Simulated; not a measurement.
# How the atoms of TiB₂ vibrate

TiB₂ in the hexagonal space group P6/mmm, a = 2.994 Å and c = 3.160 Å. The arrows show how the atoms move in three of the vibrations at the zone centre; half a period later all arrows turn round. Modes computed with LDA by linear response (a plane-wave cutoff of 420 eV and 18 × 18 × 16 k-points), at the computed lattice constants.

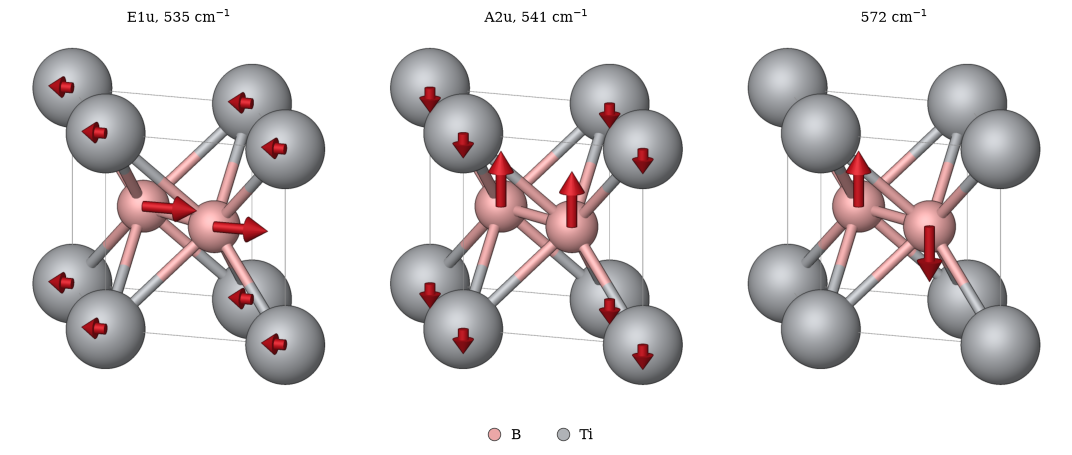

- The E1u mode at 535 cm⁻¹ is twofold, so the motion can also point elsewhere; in it B has 69 % of the kinetic energy.
- The A2u mode at 541 cm⁻¹: B has 69 % of the kinetic energy.
- The mode at 572 cm⁻¹: the Ti atom stays at rest and the B atoms move.

Cost of the run (DFPT phonons, LDA, TiB2, 3 atoms, k-mesh 18×18×16, cutoff 420 eV): 74 s of wall time on 4 threads of Intel Xeon at 2.50GHz (Skylake/Cascade Lake), shared host.
